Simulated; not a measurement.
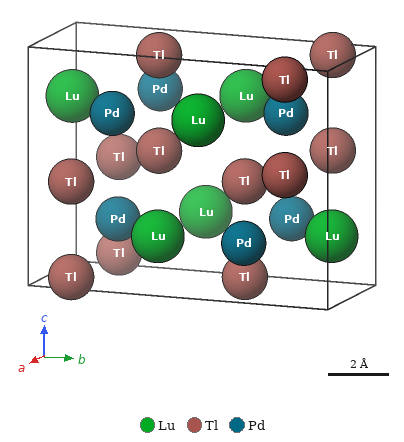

The structure as given in the input (spheres-only view of the cell 2 times as large as that of the calculation, set on its symmetry axes, seen slightly off an axis). An atom can appear more than once, as a periodic image.

LuTl2Pd: geometry relaxation (part 1 of 2)

- system: LuTl2Pd (Cmcm, 8 atoms in the cell)
- method: DFT PBE, scalar-relativistic, plane waves, PAW, no spin polarisation

The structure derives from an entry of the Crystallography Open Database. It belongs to a series of runs on one base structure; here: Eu -> Lu on all its sites, cell and atoms relaxed.

The input
```yaml
crystal:
  lattice:
    - [2.2019512504, -5.4613137725, 0.0]
    - [2.2019512504, 5.4613137725, 0.0]
    - [0.0, 0.0, 8.2589238248]
  atoms:
    - { symbol: Lu, position: [0.4327524011, 0.5672475989, 0.75] }
    - { symbol: Lu, position: [0.5672475989, 0.4327524011, 0.25] }
    - { symbol: Tl, position: [0.8567634899, 0.1432365101, 0.049755882] }
    - { symbol: Tl, position: [0.1432365101, 0.8567634899, 0.549755882] }
    - { symbol: Tl, position: [0.1432365101, 0.8567634899, 0.950244118] }
    - { symbol: Tl, position: [0.8567634899, 0.1432365101, 0.450244118] }
    - { symbol: Pd, position: [0.7195203416, 0.2804796584, 0.75] }
    - { symbol: Pd, position: [0.2804796584, 0.7195203416, 0.25] }
basis:
  ecutwfc: 420
kpoints:
  mp_grid: { grid: [8, 8, 4] }
hamiltonian:
  xc: pbe
scf:
  occupations: { method: gaussian, width: 0.05 }
output:
  forces: true
  stress: true
  eigenvalues: true
relax:
  adjacent_minimum: "off"
  f_tol: 0.01
  max_steps: 50
  cell: { stress_tol: 0.1 }
```

Machine: 8 threads of Arm Neoverse V2, 24 GiB of memory available, shared host.

Command:
```bash
dft run input.yaml --threads 8 --pin off --max-ram 14336MiB --backend cpu --events-out ev --progress --plain --runs-dir out
```

The program's output
```
Engine: dft, aarch64-unknown-linux-gnu
Pseudopotentials: kind: paw
Pseudopotential: Lu, paw, valence charge 25, recommended cutoff 420 eV (normal), Lu.paw
Pseudopotential: Tl, paw, valence charge 13, recommended cutoff 420 eV (normal), Tl.paw
Pseudopotential: Pd, paw, valence charge 18, recommended cutoff 420 eV (normal), Pd.paw
Functional definition: PBE
  parameter kappa = 0.804
  parameter beta = 0.06672455060314922
  exchange = pbe_x(kappa = kappa, mu = beta*pi^2/3)
  correlation = pbe_c(beta = beta)
Crystal: 8 atoms, lattice volume = 198.636 Å³
Basis set: ecut = 420 eV, 3875 PW (Γ), exchange–correlation on 80×80×120 points (8 copies of the dense FFT grid, shifted against one another)
Bands: 83, of which v1, the nominal top of the filled ones, is band 69 counted from 1 (68 counted from 0)
Symmetry: 8 space group operations
Space group: Cmcm (ITA 63), of the structure as read, at distance tolerance 5.8e-5 Å
k-points: 63 of 256
Non-local potential: Lu, projectors of the file, l = 0: 3, l = 1: 2, l = 2: 2, l = 3: 3
Non-local potential: Tl, projectors of the file, l = 0: 2, l = 1: 2, l = 2: 2, l = 3: 1
Non-local potential: Pd, projectors of the file, l = 0: 2, l = 1: 2, l = 2: 2, l = 3: 1
PAW form: soft (Blöchl's): semilocal exchange-correlation on the pseudo side does not see the compensation charge
PAW one-centre angular grid: Lu, 590 points (default); XC on 64 Gauss nodes
PAW one-centre angular grid: Tl, 590 points (default); XC on 64 Gauss nodes
PAW one-centre angular grid: Pd, 590 points (default); XC on 64 Gauss nodes
Initial density: superposition of atomic densities (neutral atoms: chi_scale 0, normalization atom), corrected by the library's trained network
Initial wavefunctions: pseudopotential atomic-orbital guess
Functional: x = pbe(κ = 0.804, μ = 0.2195149727645171), c = pbe(β = 0.06672455060314922)
SCF iter   1: F=—  HF=-89189.282358 eV  |F-HF|=—  |Δ(HF+E_count)|=         —  Δρ=2.09e-3  dr2=6.63e-3  ethr=1.77e-3  ⟨swp⟩=6.4  Hψ=22233  notcnv=0  defer=58
preconditioner: auto → Kerker (q_TF=auto, 2.568 Å⁻¹)  [metal: Δε(μ)=0.021 eV  Ē_g=11.735 eV  σ=0.050 eV  W_gap=0.23  n_scr=58 (ndim 8)  ℏωp=28.6 eV  f_vac=0.000  D(μ)=5.45/eV (n_scr^D=34)]
SCF iter   2: F=—  HF=-89189.279827 eV  |F-HF|=—  |Δ(HF+E_count)|=   2.53e-3  Δρ=1.09e-3  dr2=2.10e-3  ethr=4.81e-6  ⟨swp⟩=3.1  Hψ=14359  notcnv=0  defer=248
SCF iter   3: F=—  HF=-89189.280043 eV  |F-HF|=—  |Δ(HF+E_count)|=   2.16e-4  Δρ=3.60e-4  dr2=2.57e-4  ethr=1.52e-6  ⟨swp⟩=2.2  Hψ=8619  notcnv=0  defer=248
SCF iter   4: F=—  HF=-89189.280000 eV  |F-HF|=—  |Δ(HF+E_count)|=   4.33e-5  Δρ=2.09e-4  dr2=1.00e-4  ethr=1.87e-7  ⟨swp⟩=3.0  Hψ=11155  notcnv=0  defer=248
SCF iter   5: F=—  HF=-89189.279949 eV  |F-HF|=—  |Δ(HF+E_count)|=   5.08e-5  Δρ=1.07e-4  dr2=2.79e-5  ethr=7.26e-8  ⟨swp⟩=2.3  Hψ=9042  notcnv=0  defer=248
SCF iter   6: F=—  HF=-89189.279800 eV  |F-HF|=—  |Δ(HF+E_count)|=   1.48e-4  Δρ=3.16e-5  dr2=2.80e-6  ethr=2.02e-8  ⟨swp⟩=2.0  Hψ=8573  notcnv=0  defer=248
SCF iter   7: F=—  HF=-89189.279800 eV  |F-HF|=—  |Δ(HF+E_count)|=   2.11e-7  Δρ=9.69e-6  dr2=2.27e-7  ethr=2.03e-9  ⟨swp⟩=2.0  Hψ=8888  notcnv=0  defer=248
SCF iter   8: F=-89189.279800 eV  HF=-89189.279800 eV  |F-HF|=2.18e-8  |Δ(HF+E_count)|=   2.71e-8  Δρ=4.71e-6  dr2=4.52e-8  ethr=7.25e-11  ⟨swp⟩=12.2  Hψ=32961  notcnv=0
SCF 1 converged in 8 iterations: F = -89189.279800 eV  dr2 = 4.52e-8
  greatest PAW one-centre occupation: 0.999 electrons in one spin orbital (limit 2), on the Pd atom at site 7 (counted from 0), in its partial waves of l = 0
relax step   1: F+E_penalty+E_count = -89189.27980012 eV  Δ(F+E_penalty+E_count) = +0.000e0 eV  max|allowed force component| = 3.725e-1 eV/Å  Δτ_max = 0.0000 Å  P = -2.983 GPa  Ω = 198.636 Å³  (8 SCF iters, dr2 threshold 1.00e-7 eV, accepted)
Crystal: 8 atoms, lattice volume = 182.269 Å³
Basis set: ecut = 420 eV, 3581 PW (Γ), exchange–correlation on 80×80×120 points (8 copies of the dense FFT grid, shifted against one another)
Initial density: handed on by an earlier stage of this run
Initial wavefunctions: those handed on with the density
iter 1 solved again at ethr=1.69e-3 eV; its pass at ethr=3.10e-3 eV (dr2=2.33e0 eV) is discarded
SCF iter   1: F=—  HF=-89189.739455 eV  |F-HF|=—  |Δ(HF+E_count)|=         —  Δρ=2.44e-2  dr2=2.34e0  ethr=1.69e-3  ⟨swp⟩=2.5  Hψ=34075  notcnv=0
preconditioner: auto → Kerker (q_TF=auto, 2.605 Å⁻¹)  [metal: Δε(μ)=0.016 eV  Ē_g=11.944 eV  σ=0.050 eV  W_gap=0.18  n_scr=58 (ndim 8)  ℏωp=29.9 eV  f_vac=0.000  D(μ)=3.34/eV (n_scr^D=22)]
SCF iter   2: F=—  HF=-89189.486605 eV  |F-HF|=—  |Δ(HF+E_count)|=   2.53e-1  Δρ=1.35e-2  dr2=8.68e-1  ethr=1.69e-3  ⟨swp⟩=3.1  Hψ=7030  notcnv=0
SCF iter   3: F=—  HF=-89189.382216 eV  |F-HF|=—  |Δ(HF+E_count)|=   1.04e-1  Δρ=4.57e-3  dr2=4.39e-2  ethr=6.29e-4  ⟨swp⟩=3.2  Hψ=7753  notcnv=0  defer=490
SCF iter   4: F=—  HF=-89189.385006 eV  |F-HF|=—  |Δ(HF+E_count)|=   2.79e-3  Δρ=2.89e-3  dr2=1.54e-2  ethr=3.18e-5  ⟨swp⟩=3.2  Hψ=11613  notcnv=0  defer=490
SCF iter   5: F=—  HF=-89189.375549 eV  |F-HF|=—  |Δ(HF+E_count)|=   9.46e-3  Δρ=2.09e-3  dr2=1.03e-2  ethr=1.12e-5  ⟨swp⟩=3.0  Hψ=14610  notcnv=0  defer=486
SCF iter   6: F=—  HF=-89189.373524 eV  |F-HF|=—  |Δ(HF+E_count)|=   2.02e-3  Δρ=8.68e-4  dr2=1.28e-3  ethr=7.43e-6  ⟨swp⟩=2.0  Hψ=8838  notcnv=0  defer=486
SCF iter   7: F=—  HF=-89189.373162 eV  |F-HF|=—  |Δ(HF+E_count)|=   3.62e-4  Δρ=1.87e-4  dr2=9.22e-5  ethr=9.31e-7  ⟨swp⟩=2.9  Hψ=10941  notcnv=0  defer=486
SCF iter   8: F=—  HF=-89189.373005 eV  |F-HF|=—  |Δ(HF+E_count)|=   1.57e-4  Δρ=9.27e-5  dr2=2.16e-5  ethr=6.68e-8  ⟨swp⟩=2.2  Hψ=9204  notcnv=0  defer=486
SCF iter   9: F=—  HF=-89189.372999 eV  |F-HF|=—  |Δ(HF+E_count)|=   5.46e-6  Δρ=2.29e-5  dr2=1.33e-6  ethr=1.56e-8  ⟨swp⟩=2.3  Hψ=9108  notcnv=0  defer=486
SCF iter  10: F=-89189.372999 eV  HF=-89189.372999 eV  |F-HF|=1.04e-7  |Δ(HF+E_count)|=   2.55e-7  Δρ=7.45e-6  dr2=1.14e-7  ethr=5.80e-10  ⟨swp⟩=14.5  Hψ=38805  notcnv=0
SCF 2 converged in 10 iterations: F = -89189.372999 eV  dr2 = 1.14e-7
[... from here on the iterations of each SCF are left out, up to the last one ...]
relax step   2: F+E_penalty+E_count = -89189.37299906 eV  Δ(F+E_penalty+E_count) = -9.320e-2 eV  max|allowed force component| = 6.571e-1 eV/Å  Δτ_max = 0.1438 Å  P = +2.107 GPa  Ω = 182.269 Å³  energy of the carried Pulay correction = +5.730e-3 eV  (10 SCF iters, dr2 threshold 8.00e-7 eV, accepted)
Crystal: 8 atoms, lattice volume = 188.090 Å³
Basis set: ecut = 420 eV, 3653 PW (Γ), exchange–correlation on 80×80×120 points (8 copies of the dense FFT grid, shifted against one another)
preconditioner: auto → Kerker (q_TF=auto, 2.591 Å⁻¹)  [metal: Δε(μ)=0.008 eV  Ē_g=11.950 eV  σ=0.050 eV  W_gap=0.09  n_scr=58 (ndim 8)  ℏωp=29.4 eV  f_vac=0.000  D(μ)=3.52/eV (n_scr^D=22)]
SCF 3 converged in 9 iterations: F = -89189.501926 eV  dr2 = 1.00e-7
relax step   3: F+E_penalty+E_count = -89189.50192587 eV  Δ(F+E_penalty+E_count) = -1.289e-1 eV  max|allowed force component| = 1.922e-1 eV/Å  Δτ_max = 0.0796 Å  P = +0.062 GPa  Ω = 188.090 Å³  energy of the carried Pulay correction = +3.636e-3 eV  (9 SCF iters, dr2 threshold 8.00e-7 eV, accepted)
Crystal: 8 atoms, lattice volume = 188.128 Å³
Basis set: ecut = 420 eV, 3635 PW (Γ), exchange–correlation on 80×80×120 points (8 copies of the dense FFT grid, shifted against one another)
preconditioner: auto → Kerker (q_TF=auto, 2.591 Å⁻¹)  [metal: Δε(μ)=0.034 eV  Ē_g=11.898 eV  σ=0.050 eV  W_gap=0.37  n_scr=58 (ndim 8)  ℏωp=29.4 eV  f_vac=0.000  D(μ)=2.64/eV (n_scr^D=10)]
SCF 4 converged in 7 iterations: F = -89189.533717 eV  dr2 = 3.32e-7
relax step   4: F+E_penalty+E_count = -89189.53371684 eV  Δ(F+E_penalty+E_count) = -3.179e-2 eV  max|allowed force component| = 9.989e-2 eV/Å  Δτ_max = 0.0170 Å  P = -0.053 GPa  Ω = 188.128 Å³  energy of the carried Pulay correction = +3.623e-3 eV  (7 SCF iters, dr2 threshold 8.00e-7 eV, accepted)
Crystal: 8 atoms, lattice volume = 186.905 Å³
Basis set: ecut = 420 eV, 3669 PW (Γ), exchange–correlation on 80×80×120 points (8 copies of the dense FFT grid, shifted against one another)
preconditioner: auto → Kerker (q_TF=auto, 2.594 Å⁻¹)  [metal: Δε(μ)=0.014 eV  Ē_g=11.897 eV  σ=0.050 eV  W_gap=0.16  n_scr=58 (ndim 8)  ℏωp=29.5 eV  f_vac=0.000  D(μ)=4.21/eV (n_scr^D=26)]
SCF 5 converged in 9 iterations: F = -89189.586879 eV  dr2 = 1.85e-7
relax step   5: F+E_penalty+E_count = -89189.58687909 eV  Δ(F+E_penalty+E_count) = -5.316e-2 eV  max|allowed force component| = 8.390e-2 eV/Å  Δτ_max = 0.1280 Å  P = +0.422 GPa  Ω = 186.905 Å³  energy of the carried Pulay correction = +4.057e-3 eV  (9 SCF iters, dr2 threshold 8.00e-7 eV, accepted)
Crystal: 8 atoms, lattice volume = 187.472 Å³
preconditioner: auto → Kerker (q_TF=auto, 2.592 Å⁻¹)  [metal: Δε(μ)=0.006 eV  Ē_g=11.881 eV  σ=0.050 eV  W_gap=0.07  n_scr=58 (ndim 8)  ℏωp=29.5 eV  f_vac=0.000  D(μ)=5.46/eV (n_scr^D=38)]
SCF 6 converged in 9 iterations: F = -89189.650206 eV  dr2 = 5.76e-7
relax step   6: F+E_penalty+E_count = -89189.65020624 eV  Δ(F+E_penalty+E_count) = -6.333e-2 eV  max|allowed force component| = 1.144e-1 eV/Å  Δτ_max = 0.1536 Å  P = +0.438 GPa  Ω = 187.472 Å³  energy of the carried Pulay correction = +3.856e-3 eV  (9 SCF iters, dr2 threshold 7.69e-7 eV, accepted)
Crystal: 8 atoms, lattice volume = 188.373 Å³
Basis set: ecut = 420 eV, 3671 PW (Γ), exchange–correlation on 80×80×120 points (8 copies of the dense FFT grid, shifted against one another)
preconditioner: auto → Kerker (q_TF=auto, 2.590 Å⁻¹)  [metal: Δε(μ)=0.019 eV  Ē_g=11.833 eV  σ=0.050 eV  W_gap=0.21  n_scr=58 (ndim 8)  ℏωp=29.4 eV  f_vac=0.000  D(μ)=5.61/eV (n_scr^D=42)]
SCF 7 converged in 10 iterations: F = -89189.616737 eV  dr2 = 7.97e-8
relax step   7: F+E_penalty+E_count = -89189.61673749 eV  Δ(F+E_penalty+E_count) = +3.347e-2 eV  max|allowed force component| = 1.203e-1 eV/Å  Δτ_max = 0.1273 Å  P = -0.100 GPa  Ω = 188.373 Å³  energy of the carried Pulay correction = +3.536e-3 eV  (10 SCF iters, dr2 threshold 8.00e-7 eV, rejected (line search))
Crystal: 8 atoms, lattice volume = 190.011 Å³
Basis set: ecut = 420 eV, 3705 PW (Γ), exchange–correlation on 80×80×120 points (8 copies of the dense FFT grid, shifted against one another)
preconditioner: auto → Kerker (q_TF=auto, 2.587 Å⁻¹)  [metal: Δε(μ)=0.002 eV  Ē_g=11.847 eV  σ=0.050 eV  W_gap=0.03  n_scr=58 (ndim 8)  ℏωp=29.3 eV  f_vac=0.000  D(μ)=4.73/eV (n_scr^D=28)]
SCF 8 converged in 13 iterations: F = -89189.650849 eV  dr2 = 4.02e-11
relax step   8: F+E_penalty+E_count = -89189.65084861 eV  Δ(F+E_penalty+E_count) = -6.424e-4 eV  max|allowed force component| = 1.686e-1 eV/Å  Δτ_max = 0.0929 Å  P = -0.866 GPa  Ω = 190.011 Å³  energy of the carried Pulay correction = +2.959e-3 eV  (13 SCF iters, accepted)
Crystal: 8 atoms, lattice volume = 188.516 Å³
Basis set: ecut = 420 eV, 3661 PW (Γ), exchange–correlation on 80×80×120 points (8 copies of the dense FFT grid, shifted against one another)
preconditioner: auto → Kerker (q_TF=auto, 2.590 Å⁻¹)  [metal: Δε(μ)=0.029 eV  Ē_g=11.858 eV  σ=0.050 eV  W_gap=0.32  n_scr=58 (ndim 8)  ℏωp=29.4 eV  f_vac=0.000  D(μ)=4.34/eV (n_scr^D=26)]
SCF 9 converged in 8 iterations: F = -89189.671412 eV  dr2 = 7.40e-7
relax step   9: F+E_penalty+E_count = -89189.67141240 eV  Δ(F+E_penalty+E_count) = -2.056e-2 eV  max|allowed force component| = 2.176e-2 eV/Å  Δτ_max = 0.0624 Å  P = +0.022 GPa  Ω = 188.516 Å³  energy of the carried Pulay correction = +3.486e-3 eV  (8 SCF iters, dr2 threshold 8.00e-7 eV, accepted)
Crystal: 8 atoms, lattice volume = 188.144 Å³
Basis set: ecut = 420 eV, 3641 PW (Γ), exchange–correlation on 80×80×120 points (8 copies of the dense FFT grid, shifted against one another)
preconditioner: auto → Kerker (q_TF=auto, 2.591 Å⁻¹)  [metal: Δε(μ)=0.033 eV  Ē_g=11.867 eV  σ=0.050 eV  W_gap=0.36  n_scr=58 (ndim 8)  ℏωp=29.4 eV  f_vac=0.000  D(μ)=3.44/eV (n_scr^D=18)]
SCF 10 converged in 9 iterations: F = -89189.672861 eV  dr2 = 1.20e-8
relax step  10: F+E_penalty+E_count = -89189.67286105 eV  Δ(F+E_penalty+E_count) = -1.449e-3 eV  max|allowed force component| = 1.573e-2 eV/Å  Δτ_max = 0.0134 Å  P = +0.173 GPa  Ω = 188.144 Å³  energy of the carried Pulay correction = +3.617e-3 eV  (9 SCF iters, dr2 threshold 1.64e-7 eV, accepted)
Crystal: 8 atoms, lattice volume = 188.741 Å³
preconditioner: auto → Kerker (q_TF=auto, 2.590 Å⁻¹)  [metal: Δε(μ)=0.037 eV  Ē_g=11.860 eV  σ=0.050 eV  W_gap=0.40  n_scr=58 (ndim 8)  ℏωp=29.4 eV  f_vac=0.000  D(μ)=2.92/eV (n_scr^D=10)]
SCF 11 converged in 8 iterations: F = -89189.673005 eV  dr2 = 8.18e-9
relax step  11: F+E_penalty+E_count = -89189.67300523 eV  Δ(F+E_penalty+E_count) = -1.442e-4 eV  max|allowed force component| = 1.693e-2 eV/Å  Δτ_max = 0.0096 Å  P = -0.009 GPa  Ω = 188.741 Å³  energy of the carried Pulay correction = +3.406e-3 eV  (8 SCF iters, dr2 threshold 1.28e-7 eV, accepted)
Crystal: 8 atoms, lattice volume = 188.815 Å³
preconditioner: auto → Kerker (q_TF=auto, 2.589 Å⁻¹)  [metal: Δε(μ)=0.026 eV  Ē_g=11.861 eV  σ=0.050 eV  W_gap=0.29  n_scr=58 (ndim 8)  ℏωp=29.4 eV  f_vac=0.000  D(μ)=3.21/eV (n_scr^D=10)]
SCF 12 converged in 8 iterations: F = -89189.673183 eV  dr2 = 6.60e-9
relax step  12: F+E_penalty+E_count = -89189.67318289 eV  Δ(F+E_penalty+E_count) = -1.777e-4 eV  max|allowed force component| = 6.547e-3 eV/Å  Δτ_max = 0.0074 Å  P = -0.003 GPa  Ω = 188.815 Å³  energy of the carried Pulay correction = +3.380e-3 eV  (8 SCF iters, dr2 threshold 1.79e-8 eV, accepted)
Initial wavefunctions: pseudopotential atomic-orbital guess (no wavefunctions were taken with the density)
iter 1 solved again at ethr=2.37e-7 eV; its pass at ethr=3.10e-3 eV (dr2=3.27e-4 eV) is discarded
SCF iter   1: F=—  HF=-89189.673462 eV  |F-HF|=—  |Δ(HF+E_count)|=         —  Δρ=2.69e-4  dr2=1.35e-5  ethr=2.37e-7  ⟨swp⟩=4.3  Hψ=41072  notcnv=0
preconditioner: auto → Kerker (q_TF=auto, 2.589 Å⁻¹)  [metal: Δε(μ)=0.031 eV  Ē_g=11.859 eV  σ=0.050 eV  W_gap=0.34  n_scr=58 (ndim 8)  ℏωp=29.4 eV  f_vac=0.000  D(μ)=3.20/eV (n_scr^D=10)]
SCF iter   2: F=—  HF=-89189.673624 eV  |F-HF|=—  |Δ(HF+E_count)|=   1.62e-4  Δρ=1.38e-4  dr2=3.76e-6  ethr=9.77e-9  ⟨swp⟩=2.0  Hψ=9539  notcnv=0
SCF iter   3: F=—  HF=-89189.673621 eV  |F-HF|=—  |Δ(HF+E_count)|=   2.53e-6  Δρ=3.14e-5  dr2=6.22e-7  ethr=2.72e-9  ⟨swp⟩=2.0  Hψ=9500  notcnv=0
SCF iter   4: F=—  HF=-89189.673622 eV  |F-HF|=—  |Δ(HF+E_count)|=   6.15e-7  Δρ=9.25e-6  dr2=4.59e-8  ethr=4.51e-10  ⟨swp⟩=3.0  Hψ=12775  notcnv=0
SCF iter   5: F=—  HF=-89189.673622 eV  |F-HF|=—  |Δ(HF+E_count)|=   1.48e-8  Δρ=3.03e-6  dr2=7.34e-9  ethr=3.33e-11  ⟨swp⟩=3.0  Hψ=10157  notcnv=0
SCF iter   6: F=—  HF=-89189.673622 eV  |F-HF|=—  |Δ(HF+E_count)|=   1.18e-9  Δρ=5.11e-7  dr2=5.72e-10  ethr=5.32e-12  ⟨swp⟩=3.0  Hψ=9670  notcnv=0
SCF iter   7: F=-89189.673622 eV  HF=-89189.673622 eV  |F-HF|=2.91e-11  |Δ(HF+E_count)|=  1.60e-10  Δρ=1.70e-7  dr2=6.59e-11  ethr=1.00e-12  ⟨swp⟩=6.8  Hψ=27097  notcnv=0
SCF 13 converged in 7 iterations: F = -89189.673622 eV  dr2 = 6.59e-11
relax step  13: F+E_penalty+E_count = -89189.67362186 eV  Δ(F+E_penalty+E_count) = -4.390e-4 eV  max|allowed force component| = 6.352e-3 eV/Å  Δτ_max = 0.0000 Å  P = -0.007 GPa  Ω = 188.815 Å³  stress off target by 4.08e-2 GPa  SCF on the basis re-selected at this cell (its energy is not comparable with the rows above)  (7 SCF iters)
```

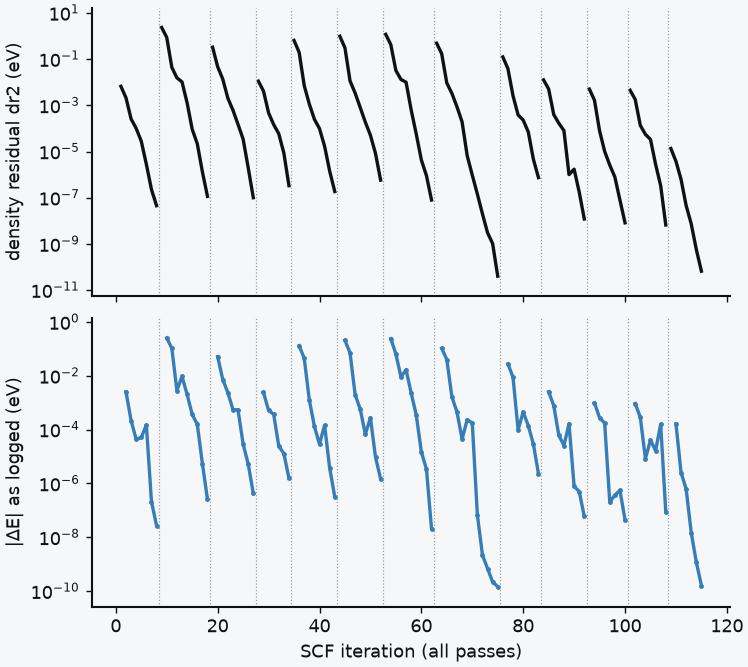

Convergence of the self-consistent field: density residual dr2 and size of the energy change against the SCF iteration. The dotted lines part the SCF passes of the relaxation: geometry steps, rejected trials and re-solves on a re-selected basis. The 13 passes take 7 to 13 iterations each, 115 in all.

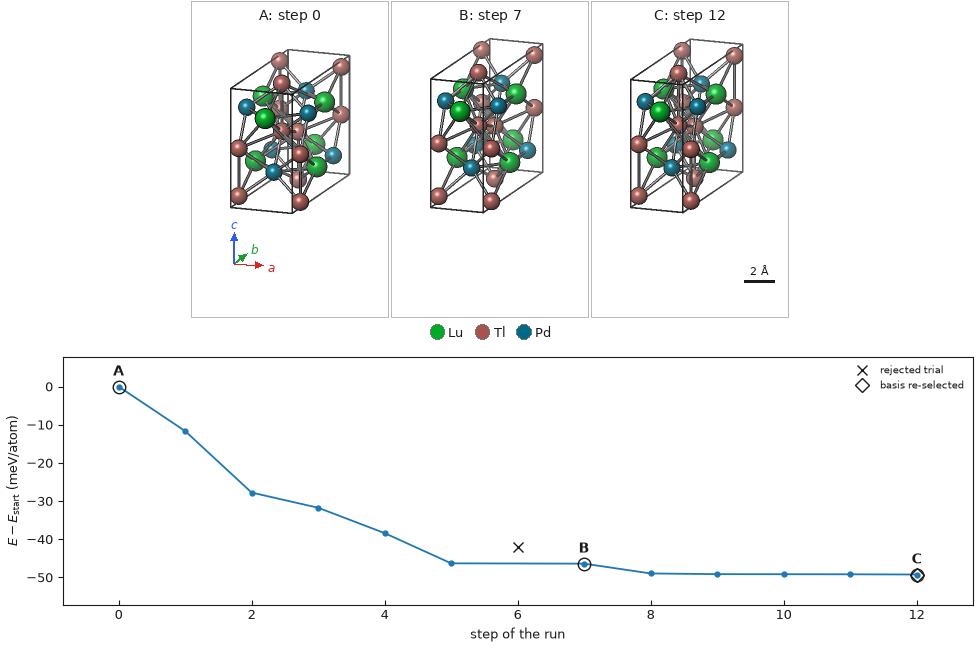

Frames of the relaxation (ball-and-stick view of the cell 2 times as large as that of the calculation, set on its symmetry axes, seen slightly off an axis) above the curves, on which the letters mark them (the first geometry is step 0 here and step 1 in the log).

Cost: the PBE cell relaxation behind this (8 atoms in its input) took 2.3 min (wall time) on 8 threads of Arm Neoverse V2. The machine was shared with other jobs. The program was a development build.
